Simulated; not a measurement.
# SiH (doublet): the correlation ladder at distance Si1–H2 = 1.661 Å, cc-pVTZ, part 2 of 2

Gaussian basis; cc-pVTZ, core rule «outside noble gas», up to 5 orbitals frozen. Earlier steps stand in the parts before.

## Step 9: CASSCF and MRCISD+Q, 3 electrons in 3 orbitals

Contents of in.yaml:

```yaml
crystal:
  periodic: [false, false, false]
  atoms:
    - {symbol: Si, position_ang: [0.000000, 0.000000, 0.000000]}
    - {symbol: H, position_ang: [0.000000, 0.000000, 1.661000]}
basis:
  gaussian: {orbitals: cc-pVTZ}
magnetization: {spin_polarized: false, initial_magnetization: 1}
correlation: {method: fic_mrcisd_q, electrons: outside_noble_gas, active_space: {window: {electrons: 3, orbitals: 3}}}
```

Run with:

```
dft run in.yaml --threads 1 --pin off --events-out ev --progress --plain --max-ram 2393MiB
```

Output, shortened:

```text
Functional definition: HF
  name "HF"
  cite "Fock, Z. Phys. 61, 126 (1930) doi:10.1007/BF01340294"
  parent pbe
[...]
280 factors; integrals over basis functions are off by at most 9.3e-4 eV
[...]
mean field -7875.76633528 eV, -289.4290744352 hartree, gradient 2.2e-6 eV, S^2 0.750000; 2 other end points of the search recorded, 0 dependent functions left out
reference -7875.76633528 eV, -289.4290744352 hartree; 8, 7 occupied and 40, 41 virtual orbitals, 280 factors
state -7876.25693152 eV, -289.4471035145 hartree
contracted CI cycle   1: correlation 0.00000000 eV, 0.0000000000 hartree, residual 1.13e1 eV
contracted CI cycle   2: correlation -2.30003806 eV, -0.0845248397 hartree, residual 2.60e0 eV
contracted CI cycle   3: correlation -2.43385898 eV, -0.0894426676 hartree, residual 7.38e-1 eV
contracted CI cycle   4: correlation -2.44782507 eV, -0.0899559122 hartree, residual 2.87e-1 eV
[...]
contracted CI cycle   5: correlation -2.48656437 eV, -0.0913795552 hartree, residual 1.67e-1 eV
contracted CI cycle   6: correlation -2.48717608 eV, -0.0914020350 hartree, residual 8.29e-2 eV
contracted CI cycle   7: correlation -2.48731660 eV, -0.0914071989 hartree, residual 3.92e-2 eV
contracted CI cycle   8: correlation -2.48734680 eV, -0.0914083089 hartree, residual 1.57e-2 eV
contracted CI cycle   9: correlation -2.48735136 eV, -0.0914084764 hartree, residual 5.79e-3 eV
contracted CI cycle  10: correlation -2.48735201 eV, -0.0914085004 hartree, residual 2.22e-3 eV
contracted CI cycle  11: correlation -2.48735209 eV, -0.0914085034 hartree, residual 7.21e-4 eV
state -7876.23427011 eV, -289.4462707233 hartree; corrected -7878.91383590 eV, -289.5447429496 hartree
state -7876.23427011 eV, -289.4462707233 hartree; corrected -7878.91383590 eV, -289.5447429496 hartree
WARN: the results are in doubt because another end's mean lies 0.023 eV lower, and its corrected mean 0.036 eV higher
Total energy: -7878.91383590 eV, -289.5447429496 hartree
In doubt: another end's mean lies 0.023 eV lower, and its corrected mean 0.036 eV higher
```

Run time: 0.99 s. Hardware: 1 thread of Arm Neoverse V2, shared host.

From the report: 5 determinants; active occupations 1.97, 1.00, 0.03. The program marks this result as in doubt; its last lines say why.

## Step 10: CASSCF and NEVPT2, 3 electrons in 3 orbitals

in.yaml: that of step 9 with these lines changed.

```diff
@@ -8,2 +8,2 @@
 magnetization: {spin_polarized: false, initial_magnetization: 1}
-correlation: {method: fic_mrcisd_q, electrons: outside_noble_gas, active_space: {window: {electrons: 3, orbitals: 3}}}
+correlation: {method: sc_nevpt2, electrons: outside_noble_gas, active_space: {window: {electrons: 3, orbitals: 3}}}
```

Same command.

Output, shortened:

```text
Functional definition: HF
  name "HF"
  cite "Fock, Z. Phys. 61, 126 (1930) doi:10.1007/BF01340294"
  parent pbe
[...]
280 factors; integrals over basis functions are off by at most 9.3e-4 eV
[...]
mean field -7875.76633528 eV, -289.4290744352 hartree, gradient 2.2e-6 eV, S^2 0.750000; 2 other end points of the search recorded, 0 dependent functions left out
reference -7875.76633528 eV, -289.4290744352 hartree; 8, 7 occupied and 40, 41 virtual orbitals, 280 factors
state -7876.25693152 eV, -289.4471035145 hartree
state -7876.25693152 eV, -289.4471035145 hartree; corrected -7878.17410913 eV, -289.5175584922 hartree
state -7876.23427011 eV, -289.4462707233 hartree
state -7876.23427011 eV, -289.4462707233 hartree; corrected -7878.14334162 eV, -289.5164278072 hartree
state -7876.25693152 eV, -289.4471035145 hartree; corrected -7878.17410913 eV, -289.5175584922 hartree
[...]
Total energy: -7878.17410913 eV, -289.5175584922 hartree
```

Wall time 0.72 s (1 thread of Arm Neoverse V2, shared host).

From the report: 5 determinants; active occupations 1.93, 1.00, 0.07.

## Step 11: CASSCF and MRCISD+Q, 5 electrons in 5 orbitals

Contents of in.yaml:

```yaml
crystal:
  periodic: [false, false, false]
  atoms:
    - {symbol: Si, position_ang: [0.000000, 0.000000, 0.000000]}
    - {symbol: H, position_ang: [0.000000, 0.000000, 1.661000]}
basis:
  gaussian: {orbitals: cc-pVTZ}
magnetization: {spin_polarized: false, initial_magnetization: 1}
correlation: {method: fic_mrcisd_q, electrons: outside_noble_gas, active_space: {window: {electrons: 5, orbitals: 5}, shells: [{species: H, l: s, shell: 1}, {species: Si, l: s, shell: 3}, {species: Si, l: p, shell: 3}]}}
```

Same command.

Output, shortened:

```text
Functional definition: HF
  name "HF"
  cite "Fock, Z. Phys. 61, 126 (1930) doi:10.1007/BF01340294"
  parent pbe
[...]
527 factors; integrals over basis functions are off by at most 1.4e-7 eV
[...]
mean field -7875.76633923 eV, -289.4290745805 hartree, gradient 2.8e-6 eV, S^2 0.750000; 2 other end points of the search recorded, 0 dependent functions left out
reference -7875.76633923 eV, -289.4290745805 hartree; 8, 7 occupied and 40, 41 virtual orbitals, 527 factors
state -7876.74981917 eV, -289.4652168016 hartree
contracted CI cycle   1: correlation 0.00000000 eV, 0.0000000000 hartree, residual 1.02e1 eV
contracted CI cycle   2: correlation -1.90049377 eV, -0.0698418580 hartree, residual 2.49e0 eV
contracted CI cycle   3: correlation -2.00786122 eV, -0.0737875387 hartree, residual 6.69e-1 eV
contracted CI cycle   4: correlation -2.01476043 eV, -0.0740410802 hartree, residual 2.05e-1 eV
contracted CI cycle   5: correlation -2.01533358 eV, -0.0740621430 hartree, residual 5.89e-2 eV
contracted CI cycle   6: correlation -2.01538374 eV, -0.0740639863 hartree, residual 1.67e-2 eV
contracted CI cycle   7: correlation -2.01538788 eV, -0.0740641385 hartree, residual 4.70e-3 eV
contracted CI cycle   8: correlation -2.01538821 eV, -0.0740641506 hartree, residual 1.41e-3 eV
contracted CI cycle   9: correlation -2.01538824 eV, -0.0740641517 hartree, residual 4.37e-4 eV
state -7876.74981917 eV, -289.4652168016 hartree; corrected -7878.87623431 eV, -289.5433611168 hartree
Total energy: -7878.87623431 eV, -289.5433611168 hartree
Checks for a lower state left out: starts, orbital_swaps
```

Wall time 0.66 s (1 thread of Arm Neoverse V2, shared host).

From the report: 24 determinants; active occupations 1.97, 1.93, 1.00, 0.07, 0.04.

## Step 12: CASSCF and NEVPT2, 5 electrons in 5 orbitals

Contents of in.yaml:

```yaml
crystal:
  periodic: [false, false, false]
  atoms:
    - {symbol: Si, position_ang: [0.000000, 0.000000, 0.000000]}
    - {symbol: H, position_ang: [0.000000, 0.000000, 1.661000]}
basis:
  gaussian: {orbitals: cc-pVTZ}
magnetization: {spin_polarized: false, initial_magnetization: 1}
correlation: {method: sc_nevpt2, electrons: outside_noble_gas, active_space: {window: {electrons: 5, orbitals: 5}, shells: [{species: H, l: s, shell: 1}, {species: Si, l: s, shell: 3}, {species: Si, l: p, shell: 3}]}}
```

The command is unchanged.

Output:

```text
Functional definition: HF
  name "HF"
  cite "Fock, Z. Phys. 61, 126 (1930) doi:10.1007/BF01340294"
  parent pbe
  exchange = exact_x
  correlation = 0
527 factors; integrals over basis functions are off by at most 1.4e-7 eV
mean field evaluation 1: about -7875.4420 eV, gradient 6.2e0 eV
mean field evaluation 2: about -7875.4424 eV, gradient 6.3e0 eV
mean field evaluation 4: about -7875.7644 eV, gradient 5.6e-1 eV
mean field evaluation 8: about -7875.7663 eV, gradient 3.1e-4 eV
mean field evaluation 16: about -7875.7663 eV, gradient 1.4e-6 eV
mean field -7875.76633923 eV, -289.4290745805 hartree, gradient 2.8e-6 eV, S^2 0.750000; 2 other end points of the search recorded, 0 dependent functions left out
reference -7875.76633923 eV, -289.4290745805 hartree; 8, 7 occupied and 40, 41 virtual orbitals, 527 factors
state -7876.74981917 eV, -289.4652168016 hartree
state -7876.74981917 eV, -289.4652168016 hartree; corrected -7878.26206239 eV, -289.5207907149 hartree
Total energy: -7878.26206239 eV, -289.5207907149 hartree
Checks for a lower state left out: starts, orbital_swaps
```

Wall time 0.36 s (1 thread of Arm Neoverse V2, shared host).

From the report: 24 determinants; active occupations 1.97, 1.93, 1.00, 0.07, 0.04.

## Step 13: Full CI

Contents of in.yaml:

```yaml
crystal:
  periodic: [false, false, false]
  atoms:
    - {symbol: Si, position_ang: [0.000000, 0.000000, 0.000000]}
    - {symbol: H, position_ang: [0.000000, 0.000000, 1.661000]}
basis:
  gaussian: {orbitals: cc-pVTZ}
magnetization: {spin_polarized: false, initial_magnetization: 1}
correlation: {method: fci, electrons: outside_noble_gas}
```

The command is unchanged.

Output:

```text
Functional definition: HF
  name "HF"
  cite "Fock, Z. Phys. 61, 126 (1930) doi:10.1007/BF01340294"
  parent pbe
  exchange = exact_x
  correlation = 0
527 factors; integrals over basis functions are off by at most 1.4e-7 eV
mean field evaluation 1: about -7875.4420 eV, gradient 6.2e0 eV
mean field evaluation 2: about -7875.4424 eV, gradient 6.3e0 eV
mean field evaluation 4: about -7875.7644 eV, gradient 5.6e-1 eV
mean field evaluation 8: about -7875.7663 eV, gradient 3.1e-4 eV
mean field evaluation 16: about -7875.7663 eV, gradient 1.4e-6 eV
mean field -7875.76633923 eV, -289.4290745805 hartree, gradient 2.8e-6 eV, S^2 0.750000; 2 other end points of the search recorded, 0 dependent functions left out
mean field evaluation 32: about -7875.9007 eV, gradient 2.0e-4 eV
5 core orbitals not correlated: weight in the atoms' cores, before any rotation towards them, 1.000 or more for the frozen orbitals, at most 0.000 for the correlated occupied ones
reference -7875.76633923 eV, -289.4290745805 hartree; 3, 2 occupied and 40, 41 virtual orbitals, 527 factors
state -7878.88034854 eV, -289.5435123118 hartree
Total energy: -7878.88034854 eV, -289.5435123118 hartree
```

It took 35 s on 1 thread of Arm Neoverse V2, shared host; peak memory 0.42 GiB.

From the report: 2,785,730 determinants, symmetry B1.

## Step 14: Natural occupations

Natural occupations of the FCI state about the gap (report; correlated orbitals 1 to 10): 1.941, 1.891, 0.981, 0.057, 0.045, 0.016, 0.014, 0.011, 0.011, 0.008. The count of effectively unpaired electrons, Σ n²(2 − n)², is 1.08; a single determinant of this spin has 1.

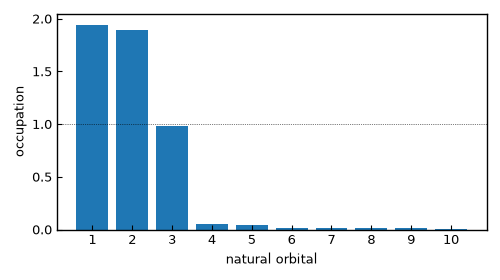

Natural occupations of the FCI state.

## Step 15: Misses and costs

The yardstick is full CI for this spin, exact in this basis with these frozen cores. Rows without a time come out of other runs: HF, MP2 and CCSD of CCSD(T), CCSDT of CCSDT(Q), CASSCF and MRCISD of the multireference runs. The times of RCCSD(T), UCCSD(T) include forces.

Differences are taken before rounding.

| method | energy from the lowest RHF (kcal/mol) | from FCI (kcal/mol) | time |
| --- | --- | --- | --- |
| RHF | 0.00 | +71.81 |  |
| UHF | -3.10 | +68.71 |  |
| RMP2 | -54.28 | +17.53 |  |
| UMP2 | -53.81 | +18.00 |  |
| CISD | -67.02 | +4.79 | 0.57 s |
| RCCSD | -69.13 | +2.68 |  |
| UCCSD | -69.26 | +2.55 |  |
| RCCSD(T) | -71.23 | +0.58 | 1.2 s |
| UCCSD(T) | -71.24 | +0.57 | 1.6 s |
| BCCD(T) | -71.22 | +0.59 | 0.72 s |
| RCCSDT | -71.74 | +0.07 |  |
| UCCSDT | -71.76 | +0.05 |  |
| RCCSDT(Q) | -71.80 | +0.01 | 8 s |
| UCCSDT(Q) | -71.82 | -0.01 | 8 s |
| CASSCF pair | -11.31 | +60.50 |  |
| NEVPT2 pair | -55.52 | +16.29 | 0.72 s |
| CASSCF valence | -22.68 | +49.13 |  |
| NEVPT2 valence | -57.55 | +14.26 | 0.36 s |
| MRCISD valence | -69.16 | +2.66 |  |
| MRCISD+Q valence | -71.72 | +0.09 | 0.66 s |
| FCI | -71.81 | 0 | 35 s |

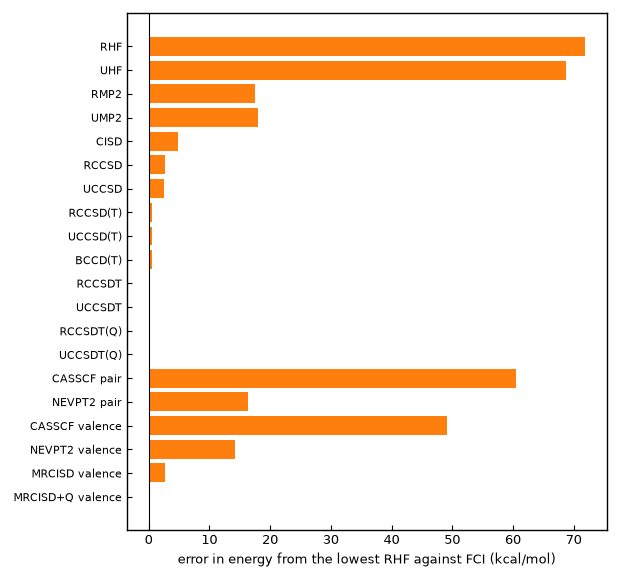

Error of each method against FCI.

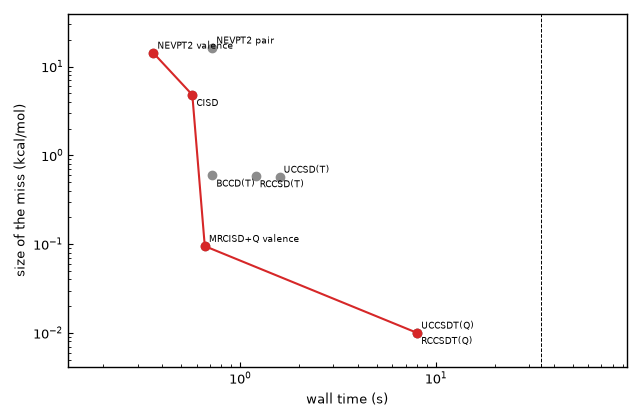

Accuracy for the time spent; red marks the levels that beat every quicker one drawn (of those quicker than the yardstick), and the dashed line is the time of FCI. Misses under 0.01 kcal/mol are drawn at that value. Times are from a shared host. Runs this short are mostly start-up, so their order is noise.

Not comparable, so not listed: CASSCF and MRCISD+Q, 3 electrons in 3 orbitals (they don't share determinant, frozen orbitals or solution with the rows shown, or repeat one).

## Step 16: Summary of results

This closing draws on all 2 parts.

```
                         quantity                                                                                value
         FCI below the RHF energy                                                                           -3.1140 eV
                    RMP2 from FCI                                                                      +17.53 kcal/mol
                    UMP2 from FCI                                                                      +18.00 kcal/mol
                   RCCSD from FCI                                                                       +2.68 kcal/mol
                RCCSD(T) from FCI                                                                       +0.58 kcal/mol
                UCCSD(T) from FCI                                                                       +0.57 kcal/mol
               RCCSDT(Q) from FCI                                                                       +0.01 kcal/mol
               UCCSDT(Q) from FCI                                                                       -0.01 kcal/mol
             NEVPT2 pair from FCI                                                                      +16.29 kcal/mol
          NEVPT2 valence from FCI                                                                      +14.26 kcal/mol
        MRCISD+Q valence from FCI                                                                       +0.09 kcal/mol
levels within 1 kcal/mol (43 meV)  RCCSD(T), UCCSD(T), BCCD(T), RCCSDT, UCCSDT, RCCSDT(Q), UCCSDT(Q), MRCISD+Q valence
                    T1 diagnostic                                                                                0.023
   effectively unpaired electrons                                                                                 1.08
```

**Reading.** RCCSD(T) misses by +0.58 kcal/mol, 0.8 % of the correlation energy. One determinant dominates. Of the multireference levels listed MRCISD+Q valence comes nearest in total energy (+0.09 kcal/mol), which doesn't show that its space is the better one. These misses are within one basis, not against nature; the frozen cores of restricted and unrestricted runs differ, which can shift their rows.
